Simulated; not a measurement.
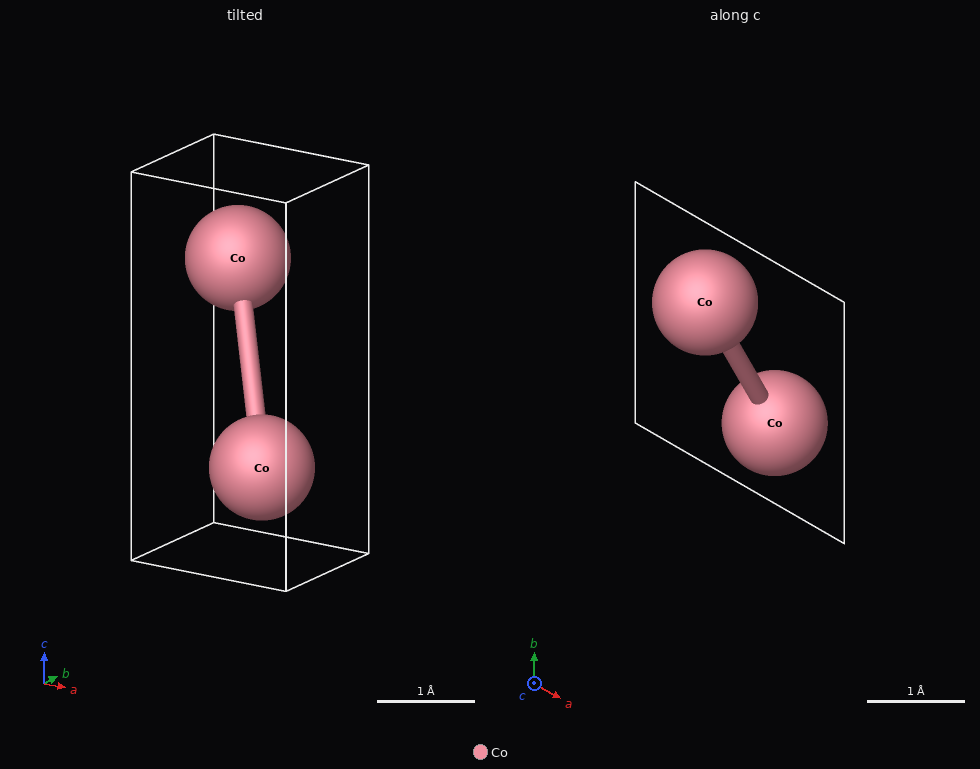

An orthographic ball-and-stick view of the structure, slightly off an axis and along the c axis. The wireframe shows the conventional unit cell.

Describe this structure.

- The element is cobalt.
- The symmetry is that of P-3m1 (No. 164), on a primitive hexagonal lattice.
- The cell holds two atoms.
- Co is surrounded by twelve Co in an anticuboctahedral arrangement at about 2.4 to 2.6 Å.
- The bonds build a three-dimensional framework.

It goes back to a structure listed in the Materials Project. Earlier steps of the study may have refined or changed the cell and positions. It was run through an electronic-structure code as a DFT input.

At this level of theory the cell isn't at rest (stretched, at -10 GPa), so its distances can differ from those at equilibrium, the more so the softer the solid.

Cost: the PBEsol single point behind this (2 atoms in its input) took 3.1 s of wall time on one thread (processor not recorded). The program was a development build.
